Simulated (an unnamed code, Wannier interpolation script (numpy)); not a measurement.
## Strain and the Hall conductivities of MnHg

How sensitive is the Hall response of MnHg to the lattice?

Calculated with the unnamed code; PBE, plane waves, spinors with spin–orbit coupling; Wannier interpolation.

## (1) Set-up

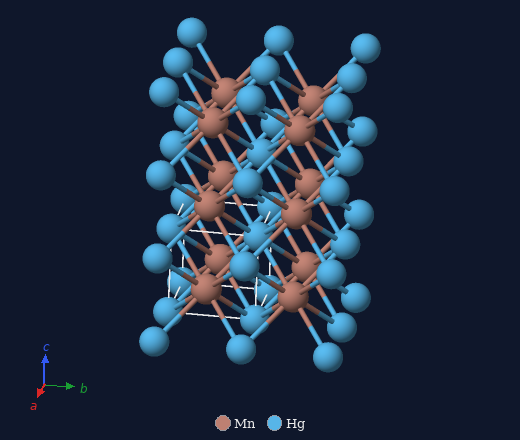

The starting structure, seen slightly off an axis (manganese pink, mercury blue). 2×2×3 cells are drawn. Some periodic images of atoms are drawn too.

Structure file:

```cif
data_structure
_symmetry_space_group_name_H-M 'P4/mmm'
_symmetry_Int_Tables_number 123
_cell_length_a 3.2880
_cell_length_b 3.2880
_cell_length_c 3.3130
_cell_angle_alpha 90.000
_cell_angle_beta 90.000
_cell_angle_gamma 90.000
_cell_volume 35.82
loop_
_atom_site_label
_atom_site_type_symbol
_atom_site_symmetry_multiplicity
_atom_site_Wyckoff_symbol
_atom_site_fract_x
_atom_site_fract_y
_atom_site_fract_z
_atom_site_occupancy
Mn1 Mn 1 d 0.50000 0.50000 0.50000 1
Hg1 Hg 1 a 0.00000 0.00000 0.00000 1
```

The cell is taken from the Crystallography Open Database. 

## (2) SCF on spinors, the unnamed code

Without spin–orbit coupling the anomalous Hall conductivity of a collinear magnet vanishes, so the run uses two-component states. It also sets the energy scale for the windows of the Wannier step. With the coupling on, the direction of the moments lowers the symmetry and decides which components may be finite. A path through the zone is solved too, as a test for the model.

Starting order: parallel moments, majority spin along (0.00, 0.00, 1.00).

File input.yaml:

```yaml
crystal:
  lattice:
    - [3.288, 0.0, 0.0]
    - [0.0, 3.288, 0.0]
    - [0.0, 0.0, 3.313]
  atoms:
    - { symbol: Mn, position: [0.5, 0.5, 0.5], spin: 3.5, spin_axis: [0.0, 0.0, 1.0] }
    - { symbol: Hg, position: [0.0, 0.0, 0.0] }
kpoints:
  mp_grid: { grid: [6, 6, 6] }
  band_path:
    path:
      - [0.0, 0.0, 0.0]
      - [0.0, 0.5, 0.0]
      - [0.5, 0.5, 0.0]
      - [0.0, 0.0, 0.0]
      - [0.0, 0.0, 0.5]
      - [0.0, 0.5, 0.5]
    npoints: 15
scf:
  occupations: { method: fermi_dirac, width: 0.05 }
  n_extra_bands: 19
  max_iter: 120
hamiltonian:
  xc: pbe
  pseudopotentials: { kind: nc_fr }
magnetization:
  noncollinear: true
  spin_orbit: true
basis:
  ecutwfc: 1040.0
output:
  write_bands: true
  eigenvalues: true
checkpoint:
  write: ck
```

Started as:

```bash
$ dft run input.yaml --threads 2 --pin off --max-ram 5120MiB --backend cpu --events-out ev --progress --plain --runs-dir out
```

Numbers of over 12 decimals in the logs are rounded to 6 here.

Log:

```text
Warning: basis.ecutwfc = 1040 eV is below the records' recommended 1306.14654 eV, and the density's cutoff is lower with it unless basis.ecutrho_ratio is high enough to keep the records' density cutoff: compare with a run at a higher cutoff
scf.n_extra_bands = 19 over 35 filled bands (N_el = 35.0): the run solves 54 bands
Engine: dft, aarch64-unknown-linux-gnu
Pseudopotentials: kind: nc_fr
[...]
k-point 0: bands = [... 31 lower, 14.4161, 14.4612, 17.0053, 17.0337, 18.1574, 18.2095, 18.2302, 20.5929, ... 15 higher]
  k-point 1: bands = [... 31 lower, 14.2529, 14.3588, 16.7669, 16.9072, 17.7087, 17.8760, 18.1572, 18.7597, ... 15 higher]
  k-point 2: bands = [... 31 lower, 13.8943, 14.2387, 14.6912, 15.7187, 16.7001, 17.2281, 17.3667, 18.0489, ... 15 higher]
  k-point 39: bands = [... 31 lower, 14.7413, 14.9731, 15.2176, 17.0501, 17.1716, 18.6517, 18.6588, 20.1254, ... 15 higher]
[key lines of the parts left out:]
SCF converged after 11 iterations
Magnetization: |M| = 3.9757 μB,  M = (+0.0000, +0.0000, +3.9757) μB
Free energy (F): -7503.406643 eV
Fermi energy:    16.705867 eV
```

The job ended after 74 s (2 threads of Arm Neoverse V1, shared host; peak memory 0.74 GiB).

This step gave:

```yaml
fermi_energy: 16.71 eV
magnetization: 3.976 μB
```

The run ends ferromagnetic, in the typed pattern.

The cutoff lies under the one recommended for these potentials, to save time; total energies need not be converged at it.

## (3) Overlaps and projections

The dense sums are done on a tight-binding model made from this coarse mesh. The frozen window covers the Fermi energy, where the model has to be best; the outer window reaches high to give the trial orbitals states to project on.

Trial orbitals: Mn 4s, Mn 4p, Mn 3d, Hg 6s, Hg 6p and Hg 5d (36 spinor functions). The windows are counted from the Fermi energy of the run before: outer to 36.4 eV above it, frozen to 3.0 eV.

input.yaml, the sections that differ from step 2:

```yaml
kpoints:
  mp_grid: { grid: [6, 6, 6] }
checkpoint:
  read: ck
  post_process_only: true
output:
  wannier:
    kmesh: [4, 4, 4]
    projections:
      - { species: Mn, l: s, shell: 4 }
      - { species: Mn, l: p, shell: 4 }
      - { species: Mn, l: d, shell: 3 }
      - { species: Hg, l: s, shell: 6 }
      - { species: Hg, l: p, shell: 6 }
      - { species: Hg, l: d, shell: 5 }
    seedname: w
    disentanglement: { window: [6.7, 53.05], frozen_window: [6.7, 19.71] }
# crystal, scf, hamiltonian, magnetization, basis: as in step 2
```

Log:

```text
[...]
Mn: the file doesn't list 4p, so it is added from the neutral free atom
Hg: the file doesn't list 6p, so it is added from the neutral free atom
[...]
Crystal: 2 atoms, lattice volume = 35.817 Å³
Basis set: ecut = 1040 eV, 2761 PW (Γ)
Bands: 54, of which v1, the nominal top of the filled ones, is band 35 counted from 1 (34 counted from 0)
Symmetry: 8 space group operations + 8 with time reversal
[...]
--- Band table (eV; the first three rows and the last of 40) ---
  k-point 0: bands = [... 31 lower, 14.4161, 14.4612, 17.0053, 17.0337, 18.1574, 18.2095, 18.2302, 20.5929, ... 15 higher]
  k-point 1: bands = [... 31 lower, 14.2529, 14.3588, 16.7669, 16.9072, 17.7087, 17.8760, 18.1572, 18.7597, ... 15 higher]
  k-point 2: bands = [... 31 lower, 13.8943, 14.2387, 14.6912, 15.7187, 16.7001, 17.2281, 17.3667, 18.0489, ... 15 higher]
  k-point 39: bands = [... 31 lower, 14.7413, 14.9731, 15.2176, 17.0501, 17.1716, 18.6517, 18.6588, 20.1254, ... 15 higher]
[key lines of the parts left out:]
Magnetization: |M| = 3.9757 μB,  M = (-0.0000, +0.0000, +3.9757) μB
Free energy (F): -7503.406643 eV
Fermi energy:    16.705867 eV
```

The job ended after 2.7 min (2 threads; peak memory 1.1 GiB; 5.3 min of CPU time).

The run warns that some states missed the solver's threshold; the test on the path below shows whether that reached the model.

The run wrote the overlaps, projections and energies for the next step.

## (4) Sums over the zone

Now the model is summed over the zone. Several meshes show the convergence; the finer ones use the symmetry of the state to skip equivalent points.

A script picks the subspace from the projections, lowers the spread by a short descent, and takes spin and orbital operators from the orthonormalised projections. Pairs of states closer than 0.02 eV are damped in the spin and orbital sums (the key broadening serves the optics alone). Meshes are rounded to multiples of the Wannier mesh, and the results are averaged over the point group, which imposes its zeros and equalities. The tops of the windows are set anew from the energies on the Wannier mesh. The key l_leaves_out drops the listed p shells from the orbital operator. Vectors are given as (σ_yz, σ_zx, σ_xy). The axis is that of the majority spin, which the programs print as a positive magnetization (up less down electrons); the magnetic moment of electrons points against their spin, so papers that count along it give the other sign.

File berry.in:

```
seed = w
model = projections
fermi_energy = 16.70587
temperature = 300
threads = 2
electrons = 19
moments = -0.000 0.000 3.617  0.000 -0.000 0.020
meshes = 16 16 16  36 36 36  56 56 56
reduce_mesh = true
outer_window = 6.7 52.88
frozen_window = 6.7 19.71
subspace_iterations = 15
spread_steps = 150
start = atomic
l_leaves_out = 2 5  # p shells of the metals
broadening = 0.05
plane = -0.5 -0.5 -0.0  1 0 0  0 1 0
plane_points = 61
node_window = 0.2
node_mesh = 14
tight_binding_limit = true
bands_file = bands.tsv
path = 0 0 0  0 0.5 0  0.5 0.5 0  0 0 0  0 0 0.5  0 0.5 0.5
check_window = 1.5
```

Started as:

```bash
$ python berry.py berry.in
```

Log:

```text
Wannier interpolation of Berry-phase quantities

 bands 92, functions 36, k-points 64 (4 4 4), neighbours 6
 states in the outer window: 66 to 75; frozen: 22 to 26
 subspace: Omega_I = 25.4857 A^2 after 15 iterations; least singular value of the projections 1.17e-01; spread descent 55 steps; share on the trial orbitals 0.9876
 total spread 41.5168 A^2
   n      centre (A)                     spread (A^2)
   1    1.6434    1.6454    1.6569     1.7146
   2    1.6424    1.6441    1.6566     1.5613
   3    1.6440    1.6440    1.6560     1.7863
   4    1.6440    1.6440    1.6562     1.9187
   5    1.6448    1.6440    1.6565     1.7941
   6    1.6459    1.6440    1.6565     1.9051
[...]
sums are averaged over 16 operations of the point group (8 with time reversal)
 Fermi level of the model for 19 electrons at 300 K: 16.6522 eV (-54 meV from the typed one)

 bands on the path within 1.5 eV of the Fermi level: miss against the run's own, r.m.s. 14.5 meV, largest 89 meV (689 levels)
 model ready after 12 s

 anomalous Hall conductivity at the Fermi level (S/cm)
   mesh            T = 0: yz          zx          xy    |  T: yz          zx          xy       seconds   points summed
   16   16   16          0.0         0.0       -72.4  |         0.0         0.0       -74.2       6.0      4096
   36   36   36          0.0         0.0       -11.7  |         0.0         0.0       -26.6       6.9      4800
   56   56   56          0.0         0.0         5.1  |         0.0         0.0       -32.5      25.3     18432
 mesh 16 16 16: spin Hall z:xy x:yz y:zx      61.8     -29.4     -85.8; orbital    1075.1    1072.1    1110.8; Nernst   0.000   0.000  -0.414
 mesh 36 36 36: spin Hall z:xy x:yz y:zx      97.8     -19.4     -63.4; orbital    1092.3    1064.2    1106.6; Nernst   0.000   0.000   0.239
 mesh 56 56 56: spin Hall z:xy x:yz y:zx      88.7     -21.5     -60.4; orbital    1094.0    1066.5    1110.4; Nernst   0.000   0.000  -0.265
 without the off-diagonal position elements, mesh 36 36 36, at T:         0.0         0.0       -12.0
 largest part removed by the averaging on the shifted mesh 16 16 16 (noise of model and mesh): ahc 6, shc 71, ohc 17

 at the Fermi level, T = 300 K: states below 19.001, density of states 1.325 /eV a cell
 anomalous Nernst conductivity yz zx xy (A/(m K)):     0.000     0.000    -0.265
 plasma energies xx yy zz (eV):    5.970    5.970    5.764
 spin moment of the model (muB):    0.000    0.000    3.981
 orbital moment about the atoms (muB):   0.0000   0.0000   0.0104
 spin Hall conductivity ((hbar/e) S/cm); rows current, columns field
   x         0.0        0.0        0.0
             0.0        0.0      -21.5
             0.0       60.4        0.0
   y         0.0        0.0       21.5
             0.0        0.0        0.0
           -60.4        0.0        0.0
   z         0.0       88.7        0.0
           -88.7        0.0        0.0
             0.0        0.0        0.0
 orbital (atom-centred) Hall conductivity ((hbar/e) S/cm); rows current, columns field
   x         0.0        0.0        0.0
             0.0        0.0     1066.5
             0.0    -1110.4        0.0
   y         0.0        0.0    -1066.5
             0.0        0.0        0.0
          1110.4        0.0        0.0
   z         0.0     1094.0        0.0
         -1094.0        0.0        0.0
             0.0        0.0        0.0
[...]
curvature map on 61 x 61 points: largest |Omega| x y z (A^2)        0.0        0.0        7.0

 touching points of neighbouring bands within 0.2 eV: 21 found (5 s; the search isn't exhaustive)
    k (fractional)              lower band  E-EF (eV)  Chern number
  -0.0591  -0.2746   0.0000       19       0.159 line or unresolved
  -0.2745  -0.0584   0.0000       19       0.158 line or unresolved
   0.0832  -0.2776   0.0000       19       0.170 line or unresolved
  -0.2776   0.0832   0.0000       19       0.170 line or unresolved
   0.1616   0.2966   0.0000       19       0.171 line or unresolved
   0.2966   0.1616   0.0000       19       0.171 line or unresolved
  -0.2719   0.0146   0.0000       19       0.145 line or unresolved
   0.0139  -0.2719   0.0000       19       0.145 line or unresolved
  -0.2717   0.0032   0.0000       19       0.144 line or unresolved
   0.0032  -0.2717   0.0000       19       0.144 line or unresolved
   0.2778  -0.0851   0.0000       19       0.171 line or unresolved
  -0.0851   0.2779   0.0000       19       0.171 line or unresolved
   0.0000   0.0000  -0.2628       19       0.135       -1
   0.3042  -0.1808   0.0000       19       0.142 line or unresolved
  -0.1808   0.3042   0.0000       19       0.142 line or unresolved
   0.2720   0.0191   0.0000       19       0.146 line or unresolved
   0.0190   0.2720   0.0000       19       0.146 line or unresolved
   0.2035  -0.3150   0.0000       19       0.081 line or unresolved
  -0.3150   0.2035   0.0000       19       0.081 line or unresolved
  -0.0776   0.2768   0.0000       19       0.167 line or unresolved
   0.2768  -0.0776   0.0000       19       0.167 line or unresolved

 done after 63 s
```

Wall time 64 s (2 threads); peak memory 0.32 GiB; 1.8 min of CPU time.

Counting electrons on the dense mesh moves the Fermi energy by -54 meV from the typed one; the mesh and smearing of the self-consistent run and the miss of the model all enter. All sums of the script use the moved value.

The model follows the run's bands within 1.5 eV of the Fermi energy to 14 meV r.m.s. and 89 meV at worst, inside the 50 and 400 meV that were set as limits.

On the meshes from coarse to fine the Hall conductivity along the spin axis at 300 K reads -74, -27 and -33 S/cm. The last step changes it by about 18 %, so the sum is not converged.

On the meshes from coarse to fine the spin Hall component z:xy at 300 K reads 62, 98 and 89 (hbar/e) S/cm. The last step changes it by about 10 %, so the sum is not converged.

T = 300 K, mesh [56, 56, 56]. Anomalous Hall conductivity, xy against shift of the Fermi energy, zero at the neutral filling:

```tsv
shift of the Fermi energy (eV)	anomalous Hall conductivity, xy (S/cm)
-1.4	-139
-1.2	-159
-1.0	-304
-0.8	-412
-0.6	-293
-0.4	-270
-0.2	-119
0.0	-32.5
0.2	-23.2
0.4	-192
0.6	-340
0.8	283
1.0	135
1.2	-36.9
1.4	557
```

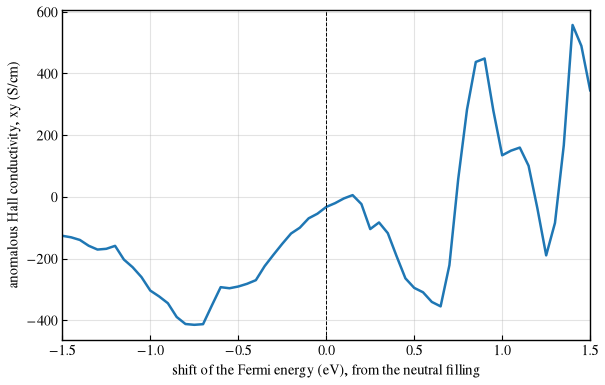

Anomalous Hall conductivity, xy, plotted against shift of the Fermi energy.

T = 300 K, mesh [56, 56, 56]. Spin Hall conductivity, z:xy against shift of the Fermi energy, zero at the neutral filling:

```tsv
shift of the Fermi energy (eV)	spin Hall conductivity, z:xy ((hbar/e) S/cm)
-1.50	272
-1.25	186
-1.00	149
-0.75	184
-0.50	149
-0.25	120
0.00	88.7
0.25	-19.7
0.50	-204
0.75	-201
1.00	-153
1.25	50.8
1.50	-28.6
```

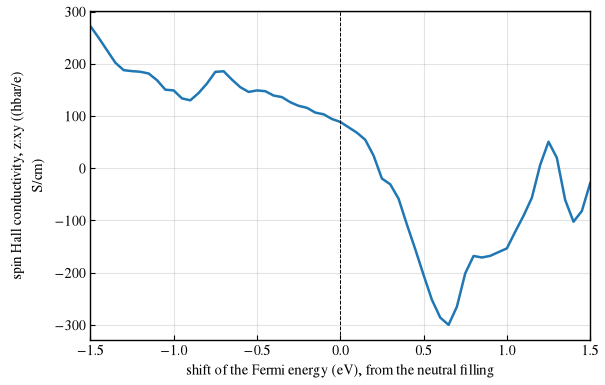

Spin Hall conductivity, z:xy, plotted against shift of the Fermi energy.

## (5) The state with spin–orbit coupling, the unnamed code

The cell is changed (axial strain +0.040, counted from the unstrained cell), and the chain is run anew.

Starting order: parallel moments, majority spin along (0.00, 0.00, 1.00).

The cell differs from the one that the last finished run ended in (a 3.288 → 3.224 Å, b 3.288 → 3.224 Å, c 3.313 → 3.446 Å).

input.yaml, the sections that differ from step 3:

```yaml
crystal:
  lattice:
    - [3.22414926, 0.0, 0.0]
    - [0.0, 3.22414926, 0.0]
    - [0.0, 0.0, 3.44552]
  atoms:
    - { symbol: Mn, position: [0.5, 0.5, 0.5], spin: 3.5, spin_axis: [0.0, 0.0, 1.0] }
    - { symbol: Hg, position: [0.0, 0.0, 0.0] }
kpoints:
  mp_grid: { grid: [7, 7, 6] }
  band_path:
    path:
      - [0.0, 0.0, 0.0]
      - [0.0, 0.5, 0.0]
      - [0.5, 0.5, 0.0]
      - [0.0, 0.0, 0.0]
      - [0.0, 0.0, 0.5]
      - [0.0, 0.5, 0.5]
    npoints: 15
output:
  write_bands: true
  eigenvalues: true
checkpoint:
  write: ck
# scf, hamiltonian, magnetization, basis: as in step 3
```

Started as:

```bash
$ dft run input.yaml --threads 2 --pin off --max-ram 5120MiB --backend cpu --events-out ev --progress --plain --runs-dir out
```

Log:

```text
[...]
Crystal: 2 atoms, lattice volume = 35.817 Å³
Basis set: ecut = 1040 eV, 2671 PW (Γ)
Bands: 54, of which v1, the nominal top of the filled ones, is band 35 counted from 1 (34 counted from 0)
Symmetry: 8 space group operations + 8 with time reversal
[...]
k-points: 40 of 294 (time reversal used)
[...]
k-point 0: bands = [... 31 lower, 14.4658, 14.5113, 16.9454, 17.1035, 18.1448, 18.2199, 18.2795, 19.9946, ... 15 higher]
  k-point 1: bands = [... 31 lower, 14.3213, 14.4176, 16.5973, 16.8453, 17.6662, 17.9152, 18.0523, 18.2345, ... 15 higher]
  k-point 2: bands = [... 31 lower, 14.0002, 14.2668, 14.3215, 15.2647, 16.6426, 17.3262, 17.4651, 18.1460, ... 15 higher]
  k-point 39: bands = [... 31 lower, 14.4989, 14.9622, 15.2267, 17.0996, 17.8482, 18.5468, 18.5928, 19.2593, ... 15 higher]
[key lines of the parts left out:]
SCF converged after 12 iterations
Magnetization: |M| = 3.9272 μB,  M = (+0.0000, +0.0000, +3.9272) μB
Free energy (F): -7503.413406 eV
Fermi energy:    16.629767 eV
```

The job ended after 74 s (2 threads; peak memory 0.75 GiB; 2.5 min of CPU time).

Numbers from this step:

| Property | Result |
| --- | --- |
| Fermi energy | 16.63 eV |
| magnetization | 3.927 μB |

The run ends ferromagnetic, in the typed pattern.

## (6) Wannier functions

The Wannier step is made anew for this run.

Trial orbitals: Mn 4s, Mn 4p, Mn 3d, Hg 6s, Hg 6p and Hg 5d (36 spinor functions). The windows are counted from the Fermi energy of the run before: outer to 36.4 eV above it, frozen to 3.0 eV.

input.yaml, the sections that differ from step 5:

```yaml
kpoints:
  mp_grid: { grid: [7, 7, 6] }
checkpoint:
  read: ck
  post_process_only: true
output:
  wannier:
    kmesh: [4, 4, 4]
    projections:
      - { species: Mn, l: s, shell: 4 }
      - { species: Mn, l: p, shell: 4 }
      - { species: Mn, l: d, shell: 3 }
      - { species: Hg, l: s, shell: 6 }
      - { species: Hg, l: p, shell: 6 }
      - { species: Hg, l: d, shell: 5 }
    seedname: w
    disentanglement: { window: [6.7, 52.98], frozen_window: [6.7, 19.63] }
# crystal, scf, hamiltonian, magnetization, basis: as in step 5
```

Log:

```text
[...]
Mn: the file doesn't list 4p, so it is added from the neutral free atom
Hg: the file doesn't list 6p, so it is added from the neutral free atom
[...]
Crystal: 2 atoms, lattice volume = 35.817 Å³
Basis set: ecut = 1040 eV, 2671 PW (Γ)
Bands: 54, of which v1, the nominal top of the filled ones, is band 35 counted from 1 (34 counted from 0)
Symmetry: 8 space group operations + 8 with time reversal
[...]
--- Band table (eV; the first three rows and the last of 40) ---
  k-point 0: bands = [... 31 lower, 14.4658, 14.5113, 16.9454, 17.1035, 18.1448, 18.2199, 18.2795, 19.9946, ... 15 higher]
  k-point 1: bands = [... 31 lower, 14.3213, 14.4176, 16.5973, 16.8453, 17.6662, 17.9152, 18.0523, 18.2345, ... 15 higher]
  k-point 2: bands = [... 31 lower, 14.0002, 14.2668, 14.3215, 15.2647, 16.6426, 17.3262, 17.4651, 18.1460, ... 15 higher]
  k-point 39: bands = [... 31 lower, 14.4989, 14.9622, 15.2267, 17.0996, 17.8482, 18.5468, 18.5928, 19.2593, ... 15 higher]
[key lines of the parts left out:]
Magnetization: |M| = 3.9272 μB,  M = (+0.0000, -0.0000, +3.9272) μB
Free energy (F): -7503.413406 eV
Fermi energy:    16.629767 eV
```

Run time: 2.7 min. Hardware: 2 threads; peak memory 1.1 GiB; 5.3 min of CPU time.

The run warns that some states missed the solver's threshold; the test on the path below shows whether that reached the model.

The run wrote the overlaps, projections and energies for the next step.

[end of part 1 of 2]

[Logs and program files are shortened in this print: banners, set-up blocks, solver, clock and traceback lines can be left out without a mark of their own.]

[Logs are printed without paths, hosts, clocks, repeated set-up lines and the standing remarks that a program may print on its own settings, such as how far it seeks lower states.]

[Hosts, paths, dates, database ids (printed as entryN), source tags and the programs' standing remarks are cut or masked in the printed files.]

[Where a cell is said to come from a database of computed structures, the database is the Materials Project.]

[Lattice constants of own cells that a recipe calls measured were typed without a cited source.]
